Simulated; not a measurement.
## Single-point calculation of AlNi3

The run: single-point calculation of AlNi3 (Pm-3m, 8 atoms in the cell). Method and program: DFT PBE, scalar-relativistic, plane waves, PAW, spin-polarised.

The structure derives from a Materials Project entry. It belongs to a series of runs on one base structure; here: the reference on a denser mesh.

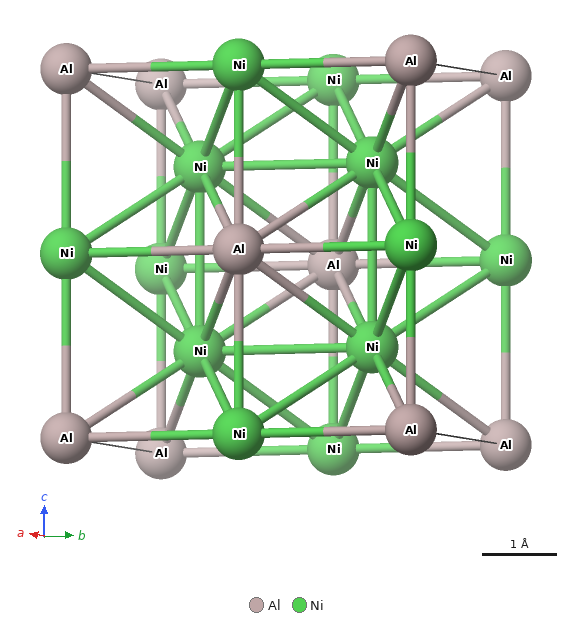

Fig. 1: The structure (ball-and-stick view of the cell of the calculation, seen at an oblique angle). An atom can appear more than once, as a periodic image. Near neighbours in the periodic cell (some may lie outside the picture): Al has 12 Ni at 2.52 Å; Ni has 4 Al at 2.52 Å and 8 Ni at 2.52 Å.

**Input file**
```yaml
crystal:
  lattice:
    - [3.5666789091, 0.0, 0.0]
    - [0.0, 5.0440456858, 0.0]
    - [0.0, 0.0, 5.0440456858]
  atoms:
    - { symbol: Al, position: [0.0, 0.0, 0.0] }
    - { symbol: Al, position: [0.0, 0.5, 0.5] }
    - { symbol: Ni, position: [0.5, 0.25, 0.25], spin: 0.31 }
    - { symbol: Ni, position: [0.5, 0.75, 0.75], spin: 0.31 }
    - { symbol: Ni, position: [0.5, 0.75, 0.25], spin: 0.31 }
    - { symbol: Ni, position: [0.5, 0.25, 0.75], spin: 0.31 }
    - { symbol: Ni, position: [0.0, 0.5, 1.0], spin: 0.31 }
    - { symbol: Ni, position: [0.0, 1.0, 0.5], spin: 0.31 }
basis:
  ecutwfc: 420
kpoints:
  mp_grid: { grid: [16, 12, 16] }
hamiltonian:
  xc: pbe
scf:
  occupations: { method: gaussian, width: 0.1 }
output:
  forces: true
  stress: true
  eigenvalues: true
  populations: true
magnetization:
  spin_polarized: true
```

Hardware: 4 threads of Intel Xeon @ 2.90GHz (Ice Lake), 192 GiB of memory available, shared host.

Run as:
```bash
dft run input.yaml --threads 4 --pin off --max-ram 11264MiB --backend cpu --events-out ev --progress --plain --runs-dir out
```

**Log**
```
Warning: crystal.symmetry: narrowed to the stabiliser of the k-point mesh — unitary ops 32 → 16; excluded 16 operations that carry a point of the 16×12×16 mesh (shift [0, 0, 0]) off the mesh (the run samples exactly the mesh kpoints.mp_grid names, as under crystal.symmetry.detect: false, and its converged state has the mesh's symmetry, not the crystal's; ε∞, the Born charges and the force constants of a linear response (`dielectric:` by the response, `phonons.method: dfpt`) are averaged over those of the crystal's operations that the state keeps within a tolerance, where `mesh_tensors`, `unaveraged_element` or `gamma_mean_max_change_ev_ang2` stands beside them; a row that `dielectric.field_direction` solves alone is averaged likewise, with nothing beside; a Γ-centred mesh of equal divisions is mapped onto itself by every operation and keeps the whole group, as does a half-shifted one under kpoints.further_shifts: images)
Engine: dft, x86_64-unknown-linux-gnu
Pseudopotentials: kind: paw
Pseudopotential: Al, paw, valence charge 3, recommended cutoff 420 eV (normal), Al.paw
Pseudopotential: Ni, paw, valence charge 18, recommended cutoff 420 eV (normal), Ni.paw
Functional definition: PBE
  parameter kappa = 0.804
  parameter beta = 0.06672455060314922
  exchange = pbe_x(kappa = kappa, mu = beta*pi^2/3)
  correlation = pbe_c(beta = beta)
Crystal: 8 atoms, lattice volume = 90.745 Å³
Basis set: ecut = 420 eV, 1783 PW (Γ), exchange–correlation on 48×72×72 points (8 copies of the dense FFT grid, shifted against one another)
Bands: 70, of which v1, the nominal top of the filled ones, is band 57 counted from 1 (56 counted from 0)
Symmetry: 16 space group operations
k-points: 567 of 3072
Non-local potential: Al, projectors of the file, l = 0: 2, l = 1: 2, l = 2: 1
Non-local potential: Ni, projectors of the file, l = 0: 3, l = 1: 2, l = 2: 3, l = 3: 1
PAW form: soft (Blöchl's): semilocal exchange-correlation on the pseudo side does not see the compensation charge
PAW one-centre angular grid: Al, 110 points (default); XC on 64 Gauss nodes
PAW one-centre angular grid: Ni, 590 points (default); XC on 64 Gauss nodes
Initial density: superposition of atomic densities (chi_scale 0.1, normalization cell)
Starting moments: Σ|m| = 1.86 μB on 6 of 8 sites
Initial wavefunctions: pseudopotential atomic-orbital guess
Functional: x = pbe(κ = 0.804, μ = 0.2195149727645171), c = pbe(β = 0.06672455060314922)
iter 1 solved again at ethr=2.76e-3 eV; its pass at ethr=3.10e-3 eV (dr2=3.15e0 eV) is discarded
SCF iter   1: F=—  HF=-36110.882224 eV  |F-HF|=—  |Δ(HF+E_count)|=         —  Δρ=4.41e-2 (↑3.73e-2 ↓4.41e-2)  dr2=3.17e0  dr2_m=3.10e-2  M=1.499 μB ∫|m|=1.771 μB  β_m=0.30  ethr=2.76e-3  ⟨swp⟩=1.6  Hψ=358192  notcnv=0
Mixer restart at iter 1: flushing history
preconditioner: auto → Kerker (q_TF=auto, 2.834 Å⁻¹)  [metal: Δε(μ)=0.002 eV  Ē_g=6.933 eV  σ=0.100 eV  W_gap=0.01  n_scr=38 (ndim 8)  ℏωp=31.7 eV  f_vac=0.000  D(μ)=7.50/eV (n_scr^D=80)]
spin=Collinear: Kerker preconditioning applied to the charge; magnetization (m = ρ↑ − ρ↓) channel mixes plain (no charge-response kernel on spin).
SCF iter   2: F=—  HF=-36110.474200 eV  |F-HF|=—  |Δ(HF+E_count)|=   4.08e-1  Δρ=2.45e-2 (↑2.45e-2 ↓1.88e-2)  dr2=8.16e-1  dr2_m=8.77e-2  M=1.831 μB ∫|m|=2.117 μB  β_m=0.29  ethr=2.76e-3  ⟨swp⟩=2.1  Hψ=124654  notcnv=0  defer=1
SCF iter   3: F=—  HF=-36112.417548 eV  |F-HF|=—  |Δ(HF+E_count)|=    1.94e0  Δρ=2.05e-2 (↑2.05e-2 ↓1.54e-2)  dr2=7.75e-1  dr2_m=4.94e-2  M=1.795 μB ∫|m|=2.107 μB  β_m=0.39  ethr=7.16e-4  ⟨swp⟩=2.0  Hψ=98529  notcnv=0  defer=7091
SCF iter   4: F=—  HF=-36115.193054 eV  |F-HF|=—  |Δ(HF+E_count)|=    2.78e0  Δρ=1.68e-2 (↑1.68e-2 ↓1.50e-2)  dr2=8.54e-1  dr2_m=7.16e-3  M=1.655 μB ∫|m|=2.005 μB  β_m=0.46  ethr=6.80e-4  ⟨swp⟩=2.3  Hψ=115328  notcnv=0  defer=7093
SCF iter   5: F=—  HF=-36116.336913 eV  |F-HF|=—  |Δ(HF+E_count)|=    1.14e0  Δρ=7.06e-3 (↑6.06e-3 ↓7.06e-3)  dr2=1.36e-1  dr2_m=1.50e-2  M=1.602 μB ∫|m|=1.958 μB  β_m=0.61  ethr=6.80e-4  ⟨swp⟩=2.2  Hψ=126639  notcnv=0  defer=7188
SCF iter   6: F=—  HF=-36116.780565 eV  |F-HF|=—  |Δ(HF+E_count)|=   4.44e-1  Δρ=4.77e-3 (↑4.05e-3 ↓4.77e-3)  dr2=3.47e-2  dr2_m=2.25e-4  M=1.449 μB ∫|m|=1.836 μB  β_m=0.81  ethr=1.20e-4  ⟨swp⟩=2.4  Hψ=129851  notcnv=0  defer=7188
SCF iter   7: F=—  HF=-36116.801632 eV  |F-HF|=—  |Δ(HF+E_count)|=   2.11e-2  Δρ=4.93e-3 (↑4.42e-3 ↓4.93e-3)  dr2=4.83e-2  dr2_m=1.15e-4  M=1.479 μB ∫|m|=1.870 μB  β_m=0.60  ethr=3.04e-5  ⟨swp⟩=2.0  Hψ=157186  notcnv=0  defer=7214
SCF iter   8: F=—  HF=-36116.796854 eV  |F-HF|=—  |Δ(HF+E_count)|=   4.78e-3  Δρ=1.22e-3 (↑1.22e-3 ↓7.78e-4)  dr2=2.33e-3  dr2_m=8.18e-5  M=1.482 μB ∫|m|=1.874 μB  β_m=0.66  ethr=3.04e-5  ⟨swp⟩=2.0  Hψ=117146  notcnv=0  defer=7209
SCF iter   9: F=—  HF=-36116.797339 eV  |F-HF|=—  |Δ(HF+E_count)|=   4.84e-4  Δρ=8.21e-4 (↑8.21e-4 ↓4.23e-4)  dr2=1.05e-3  dr2_m=4.00e-5  M=1.484 μB ∫|m|=1.878 μB  β_m=0.83  ethr=2.05e-6  ⟨swp⟩=2.3  Hψ=114929  notcnv=0  defer=7208
SCF iter  10: F=—  HF=-36116.798782 eV  |F-HF|=—  |Δ(HF+E_count)|=   1.44e-3  Δρ=4.32e-5 (↑3.61e-5 ↓4.32e-5)  dr2=2.92e-6  dr2_m=5.49e-8  M=1.489 μB ∫|m|=1.882 μB  β_m=0.90  ethr=9.23e-7  ⟨swp⟩=2.0  Hψ=115460  notcnv=0  defer=7214
SCF iter  11: F=—  HF=-36116.798825 eV  |F-HF|=—  |Δ(HF+E_count)|=   4.28e-5  Δρ=4.89e-5 (↑4.89e-5 ↓4.43e-5)  dr2=5.53e-6  dr2_m=2.58e-8  M=1.489 μB ∫|m|=1.882 μB  β_m=0.90  ethr=2.56e-9  ⟨swp⟩=2.0  Hψ=143129  notcnv=0  defer=7214
SCF iter  12: F=—  HF=-36116.798824 eV  |F-HF|=—  |Δ(HF+E_count)|=   7.06e-7  Δρ=3.85e-5 (↑1.80e-5 ↓3.85e-5)  dr2=2.00e-6  dr2_m=9.52e-8  M=1.489 μB ∫|m|=1.882 μB  β_m=0.95  ethr=2.56e-9  ⟨swp⟩=2.0  Hψ=118605  notcnv=0  defer=7214
SCF iter  13: F=—  HF=-36116.798825 eV  |F-HF|=—  |Δ(HF+E_count)|=   5.20e-7  Δρ=2.75e-5 (↑1.34e-5 ↓2.75e-5)  dr2=1.04e-6  dr2_m=4.66e-8  M=1.489 μB ∫|m|=1.882 μB  β_m=0.97  ethr=1.76e-9  ⟨swp⟩=1.0  Hψ=79410  notcnv=0  defer=7214
SCF iter  14: F=—  HF=-36116.798825 eV  |F-HF|=—  |Δ(HF+E_count)|=   9.44e-8  Δρ=4.53e-6 (↑1.58e-6 ↓4.53e-6)  dr2=2.44e-8  dr2_m=2.73e-9  M=1.489 μB ∫|m|=1.882 μB  β_m=0.90  ethr=9.15e-10  ⟨swp⟩=2.1  Hψ=104471  notcnv=0  defer=7214
SCF iter  15: F=-36116.798824 eV  HF=-36116.798825 eV  |F-HF|=8.24e-8  |Δ(HF+E_count)|=   8.16e-9  Δρ=6.56e-6 (↑4.14e-6 ↓6.56e-6)  dr2=8.57e-8  dr2_m=1.29e-9  M=1.489 μB ∫|m|=1.882 μB  ethr=2.14e-11  ⟨swp⟩=7.9  Hψ=328184  notcnv=0
SCF 1 converged in 15 iterations: F = -36116.798824 eV  dr2 = 8.57e-8
  greatest PAW one-centre occupation: 1.001 electrons in one spin orbital (limit 2), on the Ni atom at site 7 (counted from 0), in its partial waves of l = 1
```

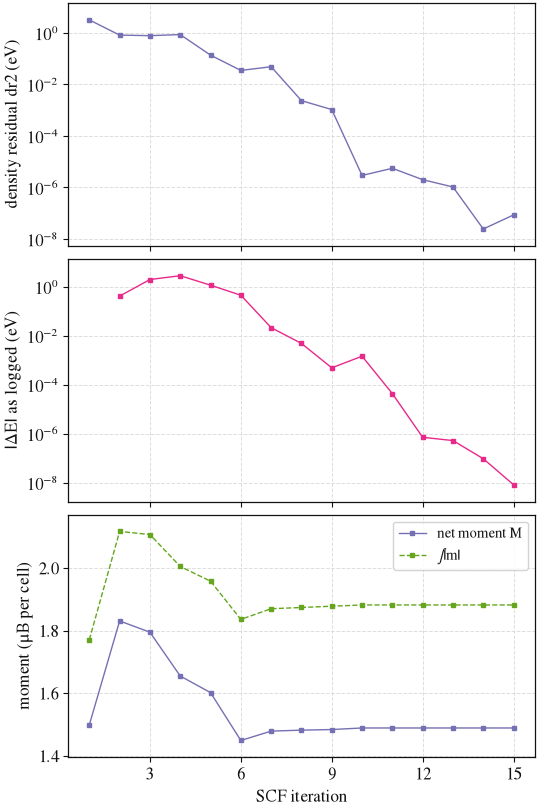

Fig. 2: Convergence of the self-consistent field: density residual dr2, size of the energy change and magnetic moment against the SCF iteration. The residual comes down, with one marked jump up, by a factor of about 4, at step 15. The net moment starts and ends at 1.5 μB per cell.

```
SCF converged after 15 iterations
Magnetization: 1.4888 μB (57.7444 up, 56.2556 down)
Absolute magnetization: 1.8826 μB (∫|ρ↑−ρ↓|, with the PAW one-centre terms)
Spin contamination: 0.0235 ħ² per cell (⟨S²⟩ above its minimum at these occupations)
Per-site moments (μB) at R_I (Å): [(-0.01748367435535688, 1.0403344226962499), (-0.01748367435535635, 1.0403344226962499), (0.2768642650874877, 1.0403344226962496), (0.2768642650874881, 1.0403344226962496), (0.276864265087488, 1.0403344226962496), (0.2768642650874883, 1.0403344226962496), (0.2769790214319839, 1.0403344226962499), (0.27697902143198433, 1.0403344226962499)]
Free energy (F): -36116.798824 eV
Harris-Foulkes:  -36116.798825 eV  (|F-HF|=8.24e-8)
Internal energy: -36116.766435 eV  (E = F + TS)
E sigma→0 (E₀):  -36116.782630 eV
Entropy (-TS):   -0.032389 eV (-4.049 meV/atom)
Fermi energy:    15.742550 eV
--- Per-component energies (eV) ---
  E_band       = -1876.976686
  E_kinetic    = 1752.384302
  E_local      = -24069.106017  (includes V_loc(G=0)·N_el)
  E_nonlocal   = 3835.667952
  E_hartree    = 10246.633789
  E_xc         = -592.623796
  E_vxc        = -719.771209  (∫ρ·V_xc dr)
  E_paw        = -10718.558672  (= ΣΔE_a)
  E_vpaw       = -3169.421328  (= ΣTr[D̂ρ^β])
  E_aug_tail   = 0.002819  (compensation charges beyond the density's cutoff)
  E_ewald      = -16571.166812
  E_smearing   = -0.032389  (= −TS)
  E_closure    = 0.000000  (closes the sum)
  Σ components = -36116.798824   (vs F -36116.798824, Δ=0.00e0)
--- Forces (eV/Å), atoms counted from 1 ---
  atom   1  Al    -0.00000000     0.00000000     0.00000000
  atom   2  Al    -0.00000000    -0.00000000     0.00000000
  atom   3  Ni     0.00000000     0.00000000     0.00000000
  atom   4  Ni     0.00000000     0.00000000     0.00000000
  atom   5  Ni     0.00000000     0.00000000     0.00000000
  atom   6  Ni     0.00000000     0.00000000     0.00000000
  atom   7  Ni    -0.00000000     0.00000000     0.00000000
  atom   8  Ni    -0.00000000     0.00000000     0.00000000
  max |Σ_I F_I| component: 3.26e-27 eV/Å
--- Stress (GPa, compression-positive) ---
        0.014900       0.000000       0.000000
       -0.000000       0.006949       0.000000
        0.000000       0.000000       0.011020
  P = ⅓ Tr σ = 0.0110 GPa (0.110 kbar)
--- Band table (eV; the first three rows and the last of 1134) ---
  k-point 0 ↑: bands = ["-87.3978", "-87.3791", "-87.3789", "-87.3789", "-87.3697", "-87.3696", "-47.8424", "-47.8423", "-47.8423", "-47.8336", "-47.8238", "-47.7788", "-47.7787", "-47.7773", "-47.7773", "-47.7687", "-47.7680", "-47.7679", "-47.7678", "-47.7235", "-47.7156", "-47.7130", "-47.7130", "-47.7130", "5.7632", "10.1366", "10.7816", "10.7817", "11.4233", "12.0939", "12.0939", "12.3993", "12.4381", "12.4381", "12.4381", "12.6357", "13.0452", "13.2370", "13.2371", "13.7311", "13.7311", "14.3281", "14.3580", "14.3581", "14.3581", "14.4351", "14.4351", "14.5303", "14.7413", "14.7785", "15.1543", "15.1723", "15.1723", "15.4696", "15.6380", "15.6381", "15.6381", "16.5457", "16.5457", "16.5574", "16.5575", "16.5575", "22.2119", "22.2119", "22.9288", "23.8133", "23.8167", "23.8168", "24.1549", "26.8629"]
  k-point 1 ↑: bands = ["-87.3976", "-87.3803", "-87.3788", "-87.3777", "-87.3697", "-87.3697", "-47.8423", "-47.8420", "-47.8415", "-47.8331", "-47.8237", "-47.7807", "-47.7790", "-47.7783", "-47.7772", "-47.7683", "-47.7679", "-47.7677", "-47.7654", "-47.7241", "-47.7158", "-47.7139", "-47.7133", "-47.7131", "5.7870", "9.9987", "10.7985", "10.8400", "11.4313", "12.0870", "12.1017", "12.4326", "12.4388", "12.4420", "12.4469", "12.6373", "13.0399", "13.2202", "13.2410", "13.7078", "13.7537", "14.3348", "14.3381", "14.3443", "14.3616", "14.4153", "14.4450", "14.5566", "14.7574", "14.7770", "15.1619", "15.1623", "15.1693", "15.4606", "15.5637", "15.5725", "15.6328", "16.5275", "16.5477", "16.5824", "16.6286", "16.6591", "22.2362", "22.2932", "22.9932", "23.3244", "23.8450", "24.1080", "24.2226", "26.6595"]
  k-point 2 ↑: bands = ["-87.3973", "-87.3818", "-87.3786", "-87.3766", "-87.3700", "-87.3698", "-47.8420", "-47.8409", "-47.8390", "-47.8320", "-47.8230", "-47.7864", "-47.7800", "-47.7770", "-47.7769", "-47.7693", "-47.7682", "-47.7671", "-47.7599", "-47.7257", "-47.7164", "-47.7161", "-47.7141", "-47.7132", "5.8583", "9.6801", "10.8481", "10.9477", "11.4545", "12.0660", "12.1245", "12.4413", "12.4533", "12.4730", "12.5057", "12.6396", "13.0310", "13.1736", "13.2539", "13.6434", "13.8167", "14.2671", "14.3045", "14.3667", "14.3704", "14.3722", "14.4752", "14.6180", "14.7570", "14.8161", "15.1298", "15.1602", "15.1857", "15.3679", "15.4304", "15.4415", "15.6173", "16.4451", "16.5536", "16.6331", "16.8750", "16.9076", "22.2890", "22.5302", "22.7806", "23.1975", "23.9292", "23.9782", "24.5362", "26.4649"]
  k-point 566 ↓: bands = ["-87.0291", "-87.0291", "-87.0291", "-87.0291", "-87.0291", "-87.0291", "-47.5211", "-47.5211", "-47.4655", "-47.4655", "-47.4655", "-47.4655", "-47.4642", "-47.4642", "-47.4641", "-47.4641", "-47.4295", "-47.4295", "-47.4097", "-47.4097", "-47.3733", "-47.3733", "-47.3192", "-47.3192", "10.1203", "10.1203", "10.8169", "10.8169", "10.8169", "10.8169", "12.4063", "12.4063", "12.7607", "12.7607", "13.3830", "13.3830", "13.5050", "13.5050", "13.5050", "13.5050", "14.0946", "14.0946", "14.0946", "14.0946", "14.5945", "14.5945", "14.6219", "14.6219", "14.6219", "14.6219", "14.6501", "14.6501", "14.9753", "14.9753", "15.1760", "15.1760", "15.2991", "15.2991", "16.8549", "16.8549", "16.8549", "16.8549", "23.8358", "23.8358", "23.8608", "23.8608", "23.8608", "23.8608", "24.1369", "24.1369"]
--- Löwdin populations: 8 sites ---
  site symbol       q [e]    m [muB]
     0     Al      3.5596    -0.0470
     1     Al      3.5596    -0.0470
     2     Ni     17.6227     0.2737
     3     Ni     17.6227     0.2737
     4     Ni     17.6227     0.2737
     5     Ni     17.6227     0.2737
     6     Ni     17.6228     0.2738
     7     Ni     17.6228     0.2738
  spilling = 0.010039 (of n_electrons = 114.000000)
```

**File populations.tsv**
```
# site	symbol	l	j	q_up	q_dn
# orbitals = lowdin
# n_electrons = 114.000000
# spilling = 0.010039
0	Al	0_3S	-	0.585696	0.584305
0	Al	1_3P	-	1.170585	1.218983
1	Al	0_3S	-	0.585696	0.584305
1	Al	1_3P	-	1.170585	1.218983
2	Ni	0_3S	-	0.994039	0.994141
2	Ni	0_4S	-	0.364065	0.370565
2	Ni	1_3P	-	2.997377	2.997482
2	Ni	2_3D	-	4.592730	4.312305
3	Ni	0_3S	-	0.994039	0.994141
3	Ni	0_4S	-	0.364065	0.370565
3	Ni	1_3P	-	2.997377	2.997482
3	Ni	2_3D	-	4.592730	4.312305
4	Ni	0_3S	-	0.994039	0.994141
4	Ni	0_4S	-	0.364065	0.370565
4	Ni	1_3P	-	2.997377	2.997482
4	Ni	2_3D	-	4.592730	4.312305
5	Ni	0_3S	-	0.994039	0.994141
5	Ni	0_4S	-	0.364065	0.370565
5	Ni	1_3P	-	2.997377	2.997482
5	Ni	2_3D	-	4.592730	4.312305
6	Ni	0_3S	-	0.994039	0.994141
6	Ni	0_4S	-	0.364054	0.370583
6	Ni	1_3P	-	2.997377	2.997482
6	Ni	2_3D	-	4.592822	4.312285
7	Ni	0_3S	-	0.994039	0.994141
7	Ni	0_4S	-	0.364054	0.370583
7	Ni	1_3P	-	2.997377	2.997482
7	Ni	2_3D	-	4.592822	4.312285
```

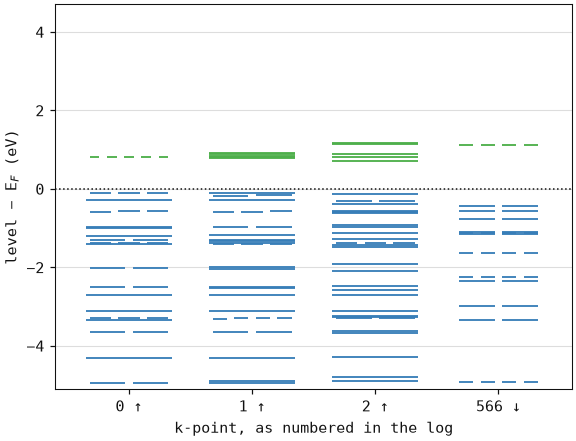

Fig. 3: Kohn–Sham levels near the Fermi level (dotted) at the few k-points that the log prints; levels within 0.02 eV of each other stand side by side. The system is metallic on the full mesh.

**Summary**

```tsv
quantity	value
outcome	converged
space group (tolerance 0.01 Å)	Pm-3m (221)
electrons treated	114
free energy	−36116.7988 eV
Fermi energy	15.743 eV
gap on the k-point mesh	none (metallic)
net moment of the cell	1.49 μB
integrated absolute moment	1.88 μB
pressure	0.01 GPa
largest force (length of the vector)	under 0.001 eV/Å
wall time	3.2 min (CPU time 12 min)
peak memory	4.2 GiB
```

The program warns: the k-point mesh lowers the symmetry that the run can use.
